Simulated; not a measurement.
# Phonon dispersion of GaP by LDA and PBE

GaP (space group F4̄3m, No. 216). Each set was computed at the lattice constants that its functional gives at zero pressure. Both runs share their settings: phonons by linear response on a 4 × 4 × 4 mesh of wavevectors (a plane-wave cutoff of 420 eV and 12 × 12 × 12 k-points).

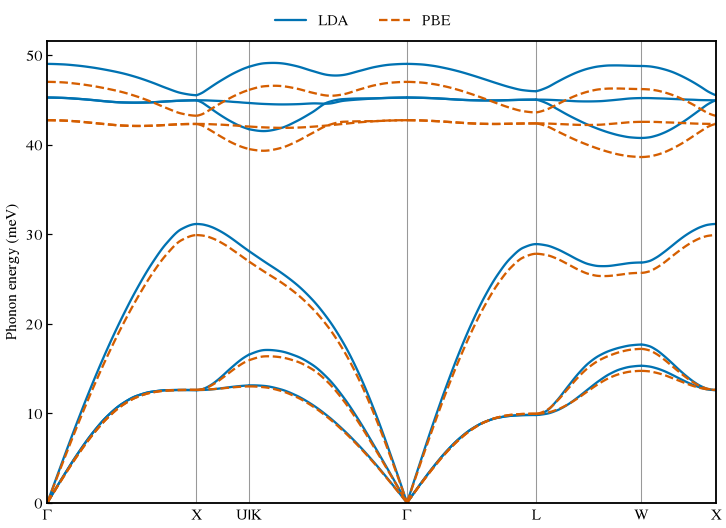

```
functional  lattice constants  highest frequency on the path
       LDA        a = 5.391 Å                       49.1 meV
       PBE        a = 5.507 Å                       47.0 meV
```

The larger the cell, the lower the top of the spectrum: from LDA to PBE the volume grows by 6.5 % and the highest frequency falls by 4.2 %. At X the lowest branch lies at 12.6 meV (LDA) and 12.6 meV (PBE).

Run times and hardware (DFPT phonons, GaP, 2 atoms, k-mesh 12×12×12, cutoff 420 eV, q-mesh 4×4×4), on shared hosts:

| level | hardware | wall time |
| --- | --- | --- |
| LDA | 4 threads of Arm Neoverse V1 | 3.1 min |
| PBE | 4 threads of Intel Xeon Platinum 8488C (Sapphire Rapids) | 2 min |
